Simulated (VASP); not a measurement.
# GaN: density of states

GaN (space group P6₃mc, No. 186), a = 3.183 Å and c = 5.181 Å. An r²SCAN+rVV10 calculation by VASP (12 × 12 × 7 k-points). The cell was relaxed with r²SCAN+rVV10. Zero is the top of the valence band.

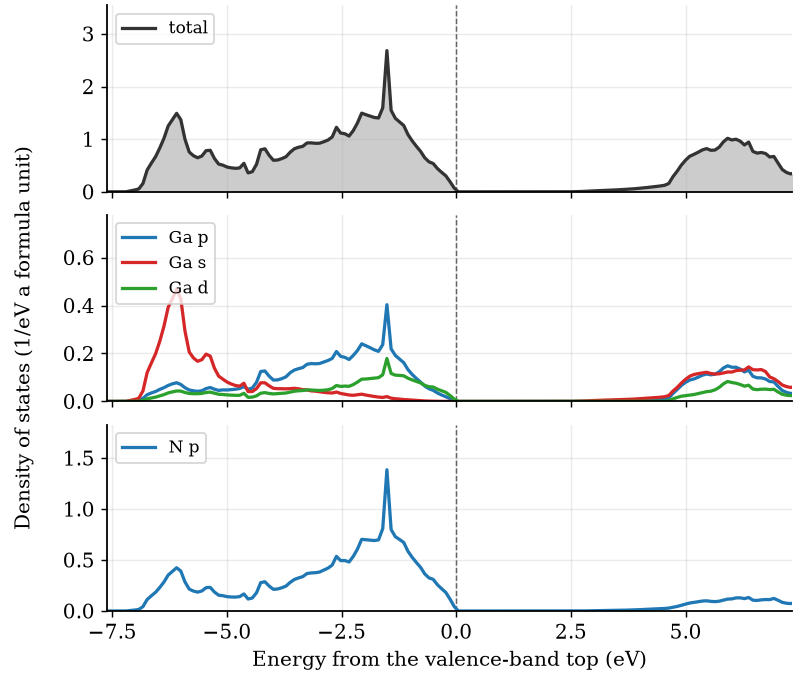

A gap of 2.31 eV parts the filled from the empty states on this mesh. From about −7.1 eV up to zero the filled states follow one another without a break and hold 6 electrons a formula unit; taken together they are mainly N p (about 40 %). The run's other 12 electrons a formula unit lie deeper. Gaps from r²SCAN tend to fall short of measured ones. Just above the gap the states are so sparse that the curve seems empty up to about 3.0 eV. Shares are parts of the total, and like the curves by orbital they count only what lies inside spheres round the atoms.

Cost of the run (VASP, SCF and DOS, r2SCAN+rVV10, GaN, 4 atoms, k-mesh 12×12×7, cutoff 520 eV): 2.3 min of wall time on 4 MPI ranks of AMD EPYC 7R43 (Zen 3), shared host.
